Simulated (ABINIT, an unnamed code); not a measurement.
# Rhodium (Fm-3m): electron-phonon coupling

Aim: phonons of metallic Rhodium (Fm-3m) and how strongly they couple to the electrons.

Method: DFT PBE, scalar-relativistic, plane waves, PseudoDojo norm-conserving pseudopotentials, in ABINIT 10.8.3.

The database entry behind the starting cell differs from later determinations by our own check (an axis about 0.2 % short against later determinations), so it need not match the best structure at ambient conditions.

## (1) Set-up

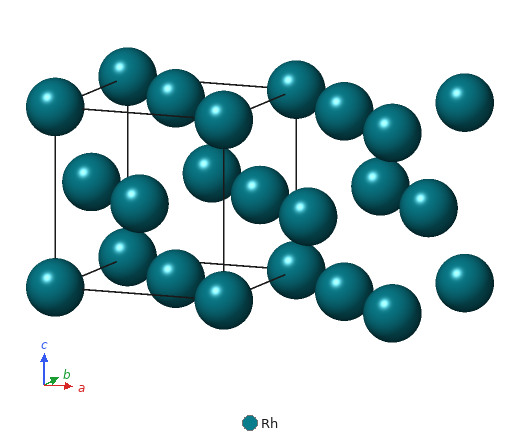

The cell as given, slightly off an axis (rhodium blue). 2×1×1 cells are drawn. This picture shows the conventional cell, with its axes. Some periodic images of atoms are drawn too.

## (2) A probe with smearing

A first run with smearing and empty bands tells whether the crystal has a gap, which decides between fixed occupations and smearing later on.

File probe.abi:

```
# ground state
tolvrs 1.0d-08
prtden 1
prtwf 1

# basis, mesh and filling
ecut 40.0
ngkpt 8 8 8
nshiftk 1
shiftk 0.0 0.0 0.0
istwfk *1
occopt 7
tsmear 0.005
nband 15
nstep 100
diemac 9.0
prtebands 0
prtgsr 0

# cell and atoms
acell 5.071959174 5.071959174 5.071959174
rprim 
    0.0 0.7071067812 0.7071067812
    0.7071067812 0.0 0.7071067812
    0.7071067812 0.7071067812 0.0
ntypat 1
znucl 45
natom 1
typat 1
xred 
    0.0 0.0 0.0
pp_dirpath "./pseudo"
pseudos "Rh.upf"
```

Run with:

```sh
OMP_NUM_THREADS=1 mpirun -n 16 abinit probe.abi > probe.log
```

Numbers of over 12 decimals in the logs are rounded to 6 here.

probe.abo, the main output file:

```text
[banners, grids, parts of the stress and lines that vanish by symmetry left out]
- input  file    -> probe.abi
- output file    -> probe.abo
- root for input  files -> probei
[...]
Symmetries : space group Fm -3 m (#225); Bravais cF (face-center cubic)
[...]
mpw =        1139          nfft =       27000          nkpt =          29
[...]
== DATASET  1 ==================================================================
[...]
-    --> not optimal distribution: autoparal keyword recommended in input file <--
[...]
cutoff_energies: {ecut:  40.0, pawecutdg:  -1.0, }
[...]
ETOT  1  -117.23054895200    -1.172E+02 2.116E-01 1.066E+02
 ETOT  2  -117.25589412538    -2.535E-02 7.920E-03 1.180E+02
 ETOT  3  -117.28769532818    -3.180E-02 9.788E-03 5.988E-02
 ETOT  4  -117.28771633695    -2.101E-05 1.635E-03 2.646E-04
 ETOT  5  -117.28771638424    -4.729E-08 1.005E-03 5.875E-06
 ETOT  6  -117.28771638541    -1.164E-09 1.372E-04 6.831E-08
 ETOT  7  -117.28771638542    -1.764E-11 8.300E-05 2.160E-11
 At SCF step    7       vres2   =  2.16E-11 < tolvrs=  1.00E-08 =>converged.
[...]
sigma(1 1)= -2.57773783E-04  sigma(3 2)=  0.00000000E+00
  sigma(2 2)= -2.57773783E-04  sigma(3 1)=  0.00000000E+00
  sigma(3 3)= -2.57773783E-04  sigma(2 1)=  0.00000000E+00
[...]
convergence: {deltae: -1.764E-11, res2:  2.160E-11, residm:  8.300E-05, diffor: null, }
etotal    :  -1.17287716E+02
[...]
sigma(1 1)= -2.57773783E-04  sigma(3 2)=  0.00000000E+00
  sigma(2 2)= -2.57773783E-04  sigma(3 1)=  0.00000000E+00
  sigma(3 3)= -2.57773783E-04  sigma(2 1)=  0.00000000E+00
[...]
- sigma(1 1)= -7.58396653E+00  sigma(3 2)=  0.00000000E+00
- sigma(2 2)= -7.58396653E+00  sigma(3 1)=  0.00000000E+00
- sigma(3 3)= -7.58396653E+00  sigma(2 1)=  0.00000000E+00
[...]
fcart     -0.0000000000E+00 -0.0000000000E+00 -0.0000000000E+00
           strten     -2.5777378291E-04 -2.5777378291E-04 -2.5777378291E-04
================================================================================

[key lines of the parts left out:]
pressure_GPa:   7.5840E+00
```

Wall time 2.8 s (16 MPI ranks of Arm Neoverse V1, shared host); 40 s of CPU time.

Read from the output:

| Quantity | Value |
| --- | --- |
| volume per atom | 13.67 Å³ |
| pressure | 7.584 GPa |
| gap on the k-mesh | 0 eV |

No gap opens on this mesh, so smearing is kept; the printed pressure holds the stress of the finite basis too.

## (3) Relaxing the cell and atoms

The harmonic expansion needs vanishing forces, and a free crystal bears no stress, so cell and atoms are brought to rest. Stress is more sensitive to the basis than forces are: the last 3 Ha under the cutoff are smoothed with ecutsm, and the cutoff is raised above that of the later runs.

File relax.abi:

```
# relaxation
ionmov 2
optcell 2
dilatmx 1.08
ntime 40
tolmxf 1.0d-05
tolvrs 1.0d-14
prtwf 0
prtden 0
chksymtnons 0

# basis, mesh and filling
ecut 49.0
ecutsm 3.0
ngkpt 16 16 16
nshiftk 1
shiftk 0.0 0.0 0.0
istwfk *1
occopt 7
tsmear 0.01
nband 15
nstep 100
diemac 1000000.0
prtebands 0
prtgsr 0

# cell and atoms
acell 5.071959174 5.071959174 5.071959174
rprim 
    0.0 0.7071067812 0.7071067812
    0.7071067812 0.0 0.7071067812
    0.7071067812 0.7071067812 0.0
ntypat 1
znucl 45
natom 1
typat 1
xred 
    0.0 0.0 0.0
pp_dirpath "./pseudo"
pseudos "Rh.upf"
```

Run with:

```sh
OMP_NUM_THREADS=1 mpirun -n 16 abinit relax.abi > relax.log
```

relax.abo, the main output file:

```text
[banners, grids, parts of the stress and lines that vanish by symmetry left out]
- input  file    -> relax.abi
- output file    -> relax.abo
- root for input  files -> relaxi
[...]
Symmetries : space group Fm -3 m (#225); Bravais cF (face-center cubic)
[...]
mpw =        1924          nfft =       46656          nkpt =         145
[...]
== DATASET  1 ==================================================================
[...]
cutoff_energies: {ecut:  49.0, pawecutdg:  -1.0, }
[...]
ETOT  1  -117.22991301901    -1.172E+02 2.759E-01 1.773E+02
 ETOT  2  -117.26391142530    -3.400E-02 4.847E-02 1.641E+02
 ETOT  3  -117.28978848506    -2.588E-02 4.583E-03 1.696E-02
 ETOT  4  -117.28979325633    -4.771E-06 3.992E-03 8.905E-04
 ETOT  5  -117.28979336106    -1.047E-07 1.901E-03 3.178E-06
[...]
At SCF step    9       vres2   =  6.53E-16 < tolvrs=  1.00E-14 =>converged.
[...]
sigma(1 1)= -2.82621272E-04  sigma(3 2)=  0.00000000E+00
  sigma(2 2)= -2.82621272E-04  sigma(3 1)=  0.00000000E+00
  sigma(3 3)= -2.82621272E-04  sigma(2 1)=  0.00000000E+00
[...]
convergence: {deltae:  5.926E-12, res2:  6.526E-16, residm:  3.393E-04, diffor: null, }
etotal    :  -1.17289793E+02
[...]
ETOT  1  -117.27739383266    -1.173E+02 4.527E-04 8.675E+01
[...]
At SCF step    9       vres2   =  1.77E-15 < tolvrs=  1.00E-14 =>converged.
[...]
sigma(1 1)= -4.25075367E-05  sigma(3 2)=  0.00000000E+00
  sigma(2 2)= -4.25075367E-05  sigma(3 1)=  0.00000000E+00
  sigma(3 3)= -4.25075367E-05  sigma(2 1)=  0.00000000E+00
[...]
convergence: {deltae:  5.116E-12, res2:  1.768E-15, residm:  4.097E-05, diffor: null, }
etotal    :  -1.17290171E+02
[...]
ETOT  1  -117.28974938217    -1.173E+02 3.799E-05 2.892E+00
[...]
At SCF step    8       vres2   =  4.05E-16 < tolvrs=  1.00E-14 =>converged.
[...]
sigma(1 1)= -2.17212137E-06  sigma(3 2)=  0.00000000E+00
  sigma(2 2)= -2.17212137E-06  sigma(3 1)=  0.00000000E+00
  sigma(3 3)= -2.17212137E-06  sigma(2 1)=  0.00000000E+00
[...]
convergence: {deltae:  8.811E-13, res2:  4.047E-16, residm:  1.116E-05, diffor: null, }
etotal    :  -1.17290180E+02
[...]
ETOT  1  -117.29017923258    -1.173E+02 7.993E-06 8.427E-03
[...]
ETOT  6  -117.29018048894    -9.919E-12 2.729E-06 2.665E-12
 ETOT  7  -117.29018048892     1.414E-11 7.454E-06 2.401E-15
 At SCF step    7       vres2   =  2.40E-15 < tolvrs=  1.00E-14 =>converged.
[...]
sigma(1 1)= -1.86488078E-08  sigma(3 2)=  0.00000000E+00
  sigma(2 2)= -1.86488078E-08  sigma(3 1)=  0.00000000E+00
  sigma(3 3)= -1.86488078E-08  sigma(2 1)=  0.00000000E+00
[...]
convergence: {deltae:  1.414E-11, res2:  2.401E-15, residm:  7.454E-06, diffor: null, }
etotal    :  -1.17290180E+02
[...]
At Broyd/MD step   4, gradients are converged :
[...]
sigma(1 1)= -1.86488078E-08  sigma(3 2)=  0.00000000E+00
  sigma(2 2)= -1.86488078E-08  sigma(3 1)=  0.00000000E+00
  sigma(3 3)= -1.86488078E-08  sigma(2 1)=  0.00000000E+00
[...]
- sigma(1 1)= -5.48666867E-04  sigma(3 2)=  0.00000000E+00
- sigma(2 2)= -5.48666867E-04  sigma(3 1)=  0.00000000E+00
- sigma(3 3)= -5.48666867E-04  sigma(2 1)=  0.00000000E+00
[...]
fcart     -0.0000000000E+00 -0.0000000000E+00 -0.0000000000E+00
           strten     -1.8648807762E-08 -1.8648807776E-08 -1.8648807755E-08
================================================================================

[key lines of the parts left out:]
pressure_GPa:   5.4867E-04
Total energy (etotal) [Ha]= -1.17290180488923E+02
```

It took 32 s on 16 MPI ranks.

Step by step:

```csv
step,energy less that of the first step (eV),largest force (eV/Å),volume (Å³)
1,0.0000,0.0000,13.67
2,-0.0103,0.0000,14.02
3,-0.0105,0.0000,14.09
4,-0.0105,0.0000,14.09
```

```csv
"conventional cell, symmetrised",before,after,change
a (Å),3.796,3.834,+1.0 %
b (Å),3.796,3.834,+1.0 %
c (Å),3.796,3.834,+1.0 %
volume (Å³/atom),13.67,14.09,+3.1 %
```

Final coordinates:

```cif
data_structure
_symmetry_space_group_name_H-M 'P 1'
_symmetry_Int_Tables_number 1
_cell_length_a 2.7111
_cell_length_b 2.7111
_cell_length_c 2.7111
_cell_angle_alpha 60.000
_cell_angle_beta 60.000
_cell_angle_gamma 60.000
_cell_volume 14.09
loop_
_atom_site_label
_atom_site_type_symbol
_atom_site_fract_x
_atom_site_fract_y
_atom_site_fract_z
_atom_site_occupancy
Rh1 Rh 0.00000 0.00000 0.00000 1
```

Read from the output:

```
volume per atom : 14.09 Å³
pressure        : 5.49e-4 GPa
```

The volume changes by +3.1 % in this run and stands +3.1 % from the first cell.

## (4) Self-consistent run for the response

First-order wavefunctions inherit every error of the ground state, hence the very tight tolvrs. Smearing stays on, as the first look found no gap above 0.3 eV.

File gs.abi:

```
# ground state
tolvrs 1.0d-16
prtden 1
prtwf 1

# basis, mesh and filling
ecut 40.0
ngkpt 16 16 16
nshiftk 1
shiftk 0.0 0.0 0.0
istwfk *1
occopt 7
tsmear 0.01
nband 15
nstep 100
diemac 1000000.0
prtebands 0
prtgsr 0

# cell and atoms
acell 5.123230753 5.123230753 5.123230753
rprim 
    0.0 0.7071067812 0.7071067812
    0.7071067812 0.0 0.7071067812
    0.7071067812 0.7071067812 0.0
ntypat 1
znucl 45
natom 1
typat 1
xred 
    0.0 0.0 0.0
pp_dirpath "./pseudo"
pseudos "Rh.upf"
```

Run with:

```sh
OMP_NUM_THREADS=1 mpirun -n 16 abinit gs.abi > gs.log
```

gs.abo, the main output file:

```text
[banners, grids, parts of the stress and lines that vanish by symmetry left out]
- input  file    -> gs.abi
- output file    -> gs.abo
- root for input  files -> gsi
[...]
Symmetries : space group Fm -3 m (#225); Bravais cF (face-center cubic)
[...]
mpw =        1174          nfft =       27000          nkpt =         145
[...]
== DATASET  1 ==================================================================
[...]
cutoff_energies: {ecut:  40.0, pawecutdg:  -1.0, }
[...]
ETOT  1  -117.22863486714    -1.172E+02 2.054E-01 1.076E+02
 ETOT  2  -117.25993347305    -3.130E-02 8.060E-02 1.074E+02
 ETOT  3  -117.28991659442    -2.998E-02 1.117E-02 8.977E-03
 ETOT  4  -117.28992309652    -6.502E-06 2.136E-03 6.212E-04
 ETOT  5  -117.28992323553    -1.390E-07 3.527E-03 1.974E-06
[...]
ETOT  9  -117.28992323569     3.254E-12 8.559E-04 9.899E-16
 ETOT 10  -117.28992323569    -2.657E-12 4.273E-03 1.550E-18
 At SCF step   10       vres2   =  1.55E-18 < tolvrs=  1.00E-16 =>converged.
[...]
sigma(1 1)=  3.94988286E-05  sigma(3 2)=  0.00000000E+00
  sigma(2 2)=  3.94988286E-05  sigma(3 1)=  0.00000000E+00
  sigma(3 3)=  3.94988286E-05  sigma(2 1)=  0.00000000E+00
[...]
convergence: {deltae: -2.657E-12, res2:  1.550E-18, residm:  4.273E-03, diffor: null, }
etotal    :  -1.17289923E+02
[...]
sigma(1 1)=  3.94988286E-05  sigma(3 2)=  0.00000000E+00
  sigma(2 2)=  3.94988286E-05  sigma(3 1)=  0.00000000E+00
  sigma(3 3)=  3.94988286E-05  sigma(2 1)=  0.00000000E+00
[...]
- sigma(1 1)=  1.16209566E+00  sigma(3 2)=  0.00000000E+00
- sigma(2 2)=  1.16209566E+00  sigma(3 1)=  0.00000000E+00
- sigma(3 3)=  1.16209566E+00  sigma(2 1)=  0.00000000E+00
[...]
fcart     -0.0000000000E+00 -0.0000000000E+00 -0.0000000000E+00
           strten      3.9498828603E-05  3.9498828603E-05  3.9498828602E-05
================================================================================

[key lines of the parts left out:]
pressure_GPa:  -1.1621E+00
```

Wall time 7.8 s (16 MPI ranks).

This step gave:

```
pressure : -1.162 GPa
```

The cell stands at -1.2 GPa: the relaxation ran with a smoothed and higher cutoff, and the difference is a stress of the finite basis.

(Continued in part 2 of 6.)

[Host names and launcher messages were left out of these logs when they were recorded.]

[Logs are printed without paths, hosts, clocks, repeated set-up lines and the standing remarks that a program may print on its own settings, such as how far it seeks lower states.]

[Hosts, paths, dates, database ids (printed as entryN), source tags and the programs' standing remarks are cut or masked in the printed files.]
